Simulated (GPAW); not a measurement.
# Band structure of GaAs

GaAs in the hexagonal space group P6₃mc, a = 3.994 Å and c = 6.586 Å. The bands below were taken from an LDA calculation by GPAW (a plane-wave cutoff of 450 eV). Dots are the computed points. Zero is the top of the valence band.

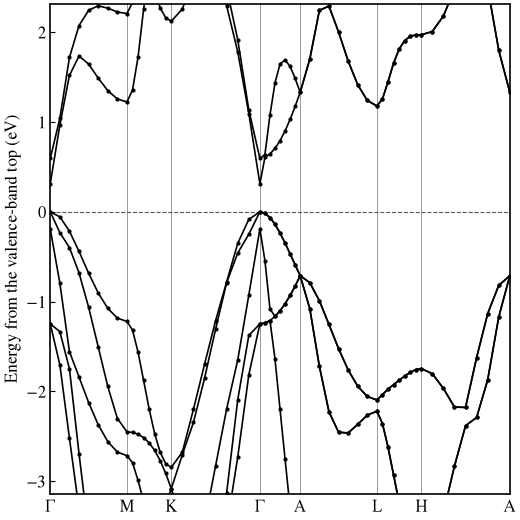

Both band edges lie at Γ on this path. The smallest gap on the path, 0.31 eV, is a vertical one to within 0.01 eV. LDA as a rule gives too small a gap, so the measured one is probably larger. The run leaves out spin–orbit coupling, which splits some of these bands by up to a few tenths of an eV.

```
point  highest filled (eV)  lowest empty (eV)  difference (eV)
    Γ                 0.00               0.31             0.31
    M                −1.22               1.22             2.44
    K                −2.85               2.12             4.97
    A                −0.71               1.33             2.04
    L                −2.10               1.18             3.27
    H                −1.75               1.97             3.72
```

Measured cost of this study's runs, whether or not they are used above (GPAW, LDA, GaAs, 4 atoms, cutoff 450 eV), all on 4 MPI ranks of Arm Neoverse V2, shared host:

| run | k-mesh | wall time |
| --- | --- | --- |
| SCF | 6×6×4 | 4.1 s |
| bands | – | 6.9 s |

Each time is that of one step. Some steps read the files of earlier runs, which need not all be listed here.
